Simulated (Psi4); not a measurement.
**OF2 (oxygen difluoride) at wB97X/cc-pVTZ**

What is the vertical ionisation energy of OF2 (oxygen difluoride) at wB97X/cc-pVTZ? 

Program for the calculation: Psi4 1.11.

2 further runs of the same task are left out: 2 set aside as unsound or not needed.

**Measured values to compare with.**

NIST CCCBDB quotes, for the gas: dipole moment 0.3 D.

The runs below are set against these values where they give the same quantity.

**1. The molecule**

OF2 has 3 atoms, charge 0, and is taken as a singlet. SMILES: `FOF`. Geometry: relaxed at PBE0-D4/def2-TZVP.

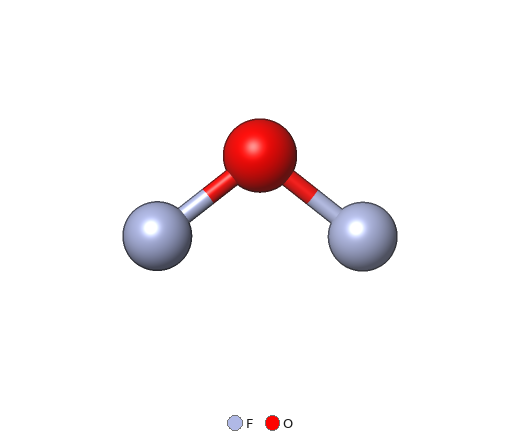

The structure, seen from a chosen angle (fluorine light blue, oxygen red).

**2. A single-point energy at wB97X/cc-pVTZ**

job.py

```python
import psi4

psi4.set_memory('2200 MB')
psi4.set_num_threads(1)
psi4.set_output_file('psi4.out', False)

geom = psi4.geometry("""
0 1
F      1.80145702    -0.64243129     0.92269657
O      0.00098266     1.06563546     0.11723861
F     -1.80243967    -0.42322306    -1.03993518
units au
symmetry c1
no_reorient
no_com
""")

options = {'basis': 'cc-pVTZ', 'puream': True, 'e_convergence': 1e-09, 'd_convergence': 1e-08, 'scf_type': 'pk', 'dft_radial_points': 99, 'dft_spherical_points': 590}
psi4.set_options(options)

e_tot, wfn = psi4.energy("wb97x", return_wfn=True)
psi4.oeprop(wfn, "QUADRUPOLE", "WIBERG_LOWDIN_INDICES", "DIPOLE", title="WB97X")
print('E =', round(e_tot, 9))
for k, v in sorted(psi4.core.scalar_variables().items()):
    print(f'{k:45s} {v:18.10f}')
```

Command:

```bash
$ python job.py
```

psi4.out:

```text
[...]
  Running in c1 symmetry.
[...]
  Nuclear repulsion =   74.899326465637358
[...]
  Multiplicity = 1
[...]
  Nalpha       = 13
  Nbeta        = 13
[...]
    Number of basis functions: 90
[...]
   @RKS iter   1:  -274.64817879997196   -4.86603e-01   4.57116e-03 ADIIS/DIIS
[...]
   @RKS iter  11:  -274.70136304692136   -3.69482e-12   5.11147e-09 DIIS
[...]
    Orbital Energies [Eh]
    ---------------------
    Doubly Occupied:
       1A    -24.824976     2A    -24.824972     3A    -19.423372
       4A     -1.485694     5A     -1.364202     6A     -1.067040
       7A     -0.737963     8A     -0.695293     9A     -0.674576
      10A     -0.577741    11A     -0.558185    12A     -0.555568
      13A     -0.446016
[...]
  @RKS Final Energy:  -274.70136304692136
   => Energetics <=
    Nuclear Repulsion Energy =             74.8993264656373583
    One-Electron Energy =                -530.3953115551189512
    Two-Electron Energy =                 202.0781509402862639
    DFT Exchange-Correlation Energy =     -21.2835288977260610
    Empirical Dispersion Energy =           0.0000000000000000
    VV10 Nonlocal Energy =                  0.0000000000000000
    Total Energy =                       -274.7013630469213581
[...]
 Multipole Moments:
 ------------------------------------------------------------------------------------
     Multipole            Electronic (a.u.)      Nuclear  (a.u.)        Total (a.u.)
 ------------------------------------------------------------------------------------
 L = 1.  Multiply by 2.5417464519 to convert [e a0] to [Debye]
 Dipole X            :          0.0010910           -0.0009826            0.0001085
 Dipole Y            :          1.1707816           -1.0658055            0.1049761
 Dipole Z            :          0.1287942           -0.1172386            0.0115556
 Magnitude           :                                                    0.1056103
 L = 2.  Multiply by 1.3450342976 to convert [e a0^2] to [Debye ang]
 Quadrupole XX       :        -69.3635572           58.4463332          -10.9172240
 Quadrupole XY       :          3.5359438           -3.5419277           -0.0059838
[...]
```

On the terminal:

```text
E = -274.701363047
CURRENT ENERGY                                   -274.7013630469
CURRENT REFERENCE ENERGY                         -274.7013630469
DD SOLVATION ENERGY                                 0.0000000000
DFT FUNCTIONAL TOTAL ENERGY                      -274.7013630469
DFT TOTAL ENERGY                                 -274.7013630469
DFT VV10 ENERGY                                     0.0000000000
DFT XC ENERGY                                     -21.2835288977
GRID ELECTRONS ALPHA                               13.0000002621
GRID ELECTRONS BETA                                13.0000002621
GRID ELECTRONS TOTAL                               26.0000005242
NUCLEAR REPULSION ENERGY                           74.8993264656
ONE-ELECTRON ENERGY                              -530.3953115551
PCM POLARIZATION ENERGY                             0.0000000000
PE ENERGY                                           0.0000000000
SCF ITERATION ENERGY                             -274.7013630469
SCF ITERATIONS                                     11.0000000000
SCF TOTAL ENERGY                                 -274.7013630469
TWO-ELECTRON ENERGY                               202.0781509403
XC GRID RADIAL POINTS                              99.0000000000
XC GRID SPHERICAL POINTS                          590.0000000000
XC GRID TOTAL POINTS                           166978.0000000000
```

It took 27 s on 1 thread of Intel Xeon at 2.50GHz (Skylake/Cascade Lake), shared host; peak memory 0.79 GiB.

**3. The doublet cation: energy and gradient at U-wB97X/cc-pVTZ**

run.py

```python
import psi4

psi4.set_memory('2200 MB')
psi4.set_num_threads(1)
psi4.core.set_output_file('f2o.out', False)

m = psi4.geometry("""
1 2
F      1.80145702    -0.64243129     0.92269657
O      0.00098266     1.06563546     0.11723861
F     -1.80243967    -0.42322306    -1.03993518
units au
symmetry c1
no_reorient
no_com
""")

psi4.set_options({
    'basis': 'cc-pVTZ',
    'reference': 'uks',
    'puream': True,
    'e_convergence': 1e-09,
    'd_convergence': 1e-08,
    'scf_type': 'pk',
    'dft_radial_points': 99,
    'dft_spherical_points': 590,
    'maxiter': 100,
})

E, wfn = psi4.gradient("WB97X", molecule=m, return_wfn=True)
psi4.oeprop(wfn, "DIPOLE", "LOWDIN_CHARGES", "MAYER_INDICES")
print('gradient / Eh bohr^-1')
print(E.np.round(6))
print(f'energy = {wfn.energy():.10f} Eh')
```

Command:

```bash
$ python run.py
```

f2o.out:

```text
[...]
  Running in c1 symmetry.
[...]
  Nuclear repulsion =   74.899326465637358
[...]
  Multiplicity = 2
[...]
  Nalpha       = 13
  Nbeta        = 12
[...]
    Number of basis functions: 90
[...]
   @UKS iter   1:  -274.04355215942769    1.18024e-01   7.56946e-03 ADIIS/DIIS
[...]
   @UKS iter  16:  -274.21903029174319   -2.16005e-12   4.28965e-09 DIIS
[...]
   @S^2 Observed:                7.549977236E-01
[...]
    Orbital Energies [Eh]
    ---------------------
    Alpha Occupied:
       1A    -25.246940     2A    -25.246934     3A    -19.926985
       4A     -1.903391     5A     -1.759593     6A     -1.493660
       7A     -1.139363     8A     -1.112808     9A     -1.099111
      10A     -0.974381    11A     -0.946014    12A     -0.933881
      13A     -0.896255
    Alpha Virtual:
      14A     -0.388180    15A     -0.356426    16A      0.309760
      17A      0.313942    18A      0.314766    19A      0.449375
      20A      0.504538    21A      0.532312    22A      0.551894
      23A      0.563829    24A      0.587567    25A      0.686385
[...]
  @UKS Final Energy:  -274.21903029174319
   => Energetics <=
    Nuclear Repulsion Energy =             74.8993264656373583
    One-Electron Energy =                -519.9080376859528769
    Two-Electron Energy =                 191.7727541727728919
    DFT Exchange-Correlation Energy =     -20.9830732442005967
    Empirical Dispersion Energy =           0.0000000000000000
    VV10 Nonlocal Energy =                  0.0000000000000000
    Total Energy =                       -274.2190302917431950
[...]
  -Total Gradient:
     Atom            X                  Y                   Z
    ------   -----------------  -----------------  -----------------
       1        0.041084632689    -0.045381783765     0.017678082000
       2        0.000081023066     0.085734579968     0.009433336467
       3       -0.041165682945    -0.040380618871    -0.027114480276
[...]
 Multipole Moments:
 ------------------------------------------------------------------------------------
     Multipole            Electronic (a.u.)      Nuclear  (a.u.)        Total (a.u.)
 ------------------------------------------------------------------------------------
 L = 1.  Multiply by 2.5417464519 to convert [e a0] to [Debye]
 Dipole X            :          0.0012205           -0.0009826            0.0002379
 Dipole Y            :          1.3105078           -1.0658055            0.2447023
 Dipole Z            :          0.1441675           -0.1172386            0.0269288
 Magnitude           :                                                    0.2461797
[...]
```

On the terminal:

```text
gradient / Eh bohr^-1
[[ 4.1085e-02 -4.5382e-02  1.7678e-02]
 [ 8.1000e-05  8.5735e-02  9.4330e-03]
 [-4.1166e-02 -4.0381e-02 -2.7114e-02]]
energy = -274.2190302917 Eh
```

Wall time 76 s (1 thread of Intel Xeon at 2.50GHz (Skylake/Cascade Lake), shared host); peak memory 0.79 GiB.

**4. What came out**

At wB97X/cc-pVTZ:

```
                                          quantity          value
                         singlet OF2: total energy  -274.70136 Eh
                        singlet OF2: dipole moment         0.27 D
                          singlet OF2: HOMO energy      -12.14 eV
                          singlet OF2: LUMO energy        0.76 eV
                        singlet OF2: HOMO–LUMO gap       12.90 eV
                      doublet cation: total energy  -274.21903 Eh
doublet cation: HOMO energy (highest over α and β)      -24.39 eV
 doublet cation: LUMO energy (lowest over α and β)      -14.08 eV
                              doublet cation: ⟨S²⟩          0.755
          doublet cation: largest force on an atom     4.435 eV/Å
vertical ionisation energy (to the doublet cation)      13.125 eV
```

**Reading.** The vertical ionisation energy comes to 13.12 eV (1266 kJ/mol). −ε(HOMO) before ionisation, 12.14 eV, is 0.99 eV below this ionisation energy. At wB97X/cc-pVTZ: The measured dipole moment is 0.30 D (NIST CCCBDB); the computed value is 0.03 D (11 %) too low.
